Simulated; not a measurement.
Consider TaS2 (P-3m1).

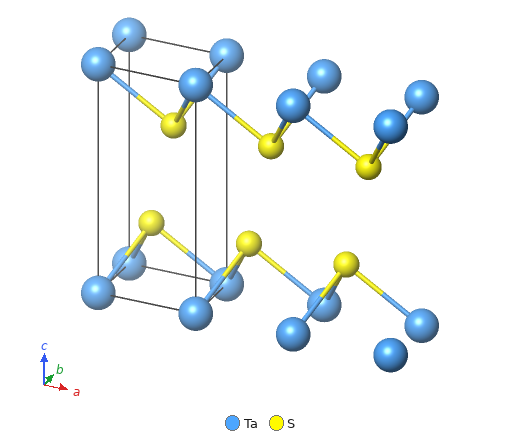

The structure (tantalum blue, sulfur yellow). Bonds to atoms that aren't drawn are left out. 3×1×1 cells are drawn. Some periodic images of atoms are drawn too.

```
Ta S
1.0
     2.36881   -2.36881    0.00000
    -2.36881    0.00000   -2.36881
     3.38327    3.38327   -3.38327
Ta S
1 2
Direct
  0.00000 0.00000 0.00000
  0.33333 0.66667 0.25000
  0.66667 0.33333 0.75000
```

The cell and positions come from the Crystallography Open Database and are kept as given unless a step says otherwise. The program's search for lower electronic states was switched off, so nothing shows that the state found is the lowest. Spin-orbit coupling is left out unless a run names it. PAW set soft_2, made with PBE.

A constrained-RPA run (non-magnetic LDA; Ta t2g + anion p, bands v7 to c2, 6×6×4 mesh, medium accuracy) builds 9 functions on bands 10 eV wide, with 13.0 electrons in the window. The bare on-site interaction is 11.4 eV and the bare J 0.45 eV.

**Question.** Estimate U, U′ and J.

On the Ta t2g shell, U = 3.71 eV (33 % of the bare value), U′ = 3.00 eV, J = 0.34 eV.

The parent state is non-magnetic and the interaction static (zero frequency); U depends on the window and the orbitals, so it belongs to this model alone. Spin-orbit coupling, which is strong for atoms this heavy, is left out. A window that holds the anion p bands defines a model with explicit ligands; its U belongs to that model and is not the U of DFT+U.

The run (SCF and constrained RPA, LDA, TaS2, 3 atoms, k-mesh 12×12×4, cutoff 420 eV, screening k-mesh 6×6×4) took 17 min on 4 threads of Arm Neoverse V1, shared host.

[Paths, hosts, dates, memory and timing lines, banners, echoed tables and standing remarks are left out of the program output.]

[Logs are printed without paths, hosts, clocks, repeated set-up lines and the standing remarks that a program may print on its own settings, such as how far it seeks lower states.]

[Runs of the session that timed out or met a known fault of the program may be left out.]

[Hosts, paths, dates, database ids (printed as entryN), source tags and the programs' standing remarks are cut or masked in the printed files.]
